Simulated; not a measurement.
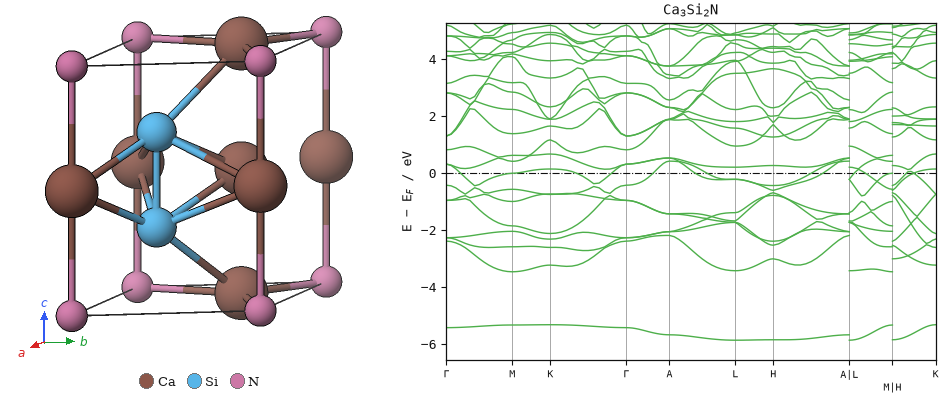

Band structure, beside the structure. Energies are counted from the Fermi level.

Calculation on Ca3Si2N, space group P-6m2, 6 atoms in the cell.

Computed with an electronic-structure code: DFT PBE, scalar-relativistic, plane waves, PAW, no spin polarisation, 12×12×6 k mesh, Gaussian smearing of 0.1 eV.

Is there a gap at the Fermi level?

Answer. A metal: 2 bands cross the Fermi level along this path.

Which levels at A lie nearest to the Fermi level?

Answer. At A the nearest levels lie 1.43 eV below and 0.42 eV above the Fermi level.

The structure is an invented one, so it need not be a known or stable phase. The electron count is odd and the run has no spin polarisation, so a magnetic state may lie lower.

Timing: the PBE single point behind this (6 atoms in its input) took 3.9 min on one thread of Intel Xeon at 2.5 GHz (Skylake/Cascade Lake), with a peak memory of 0.69 GiB. The host was shared, and the program was a development build.
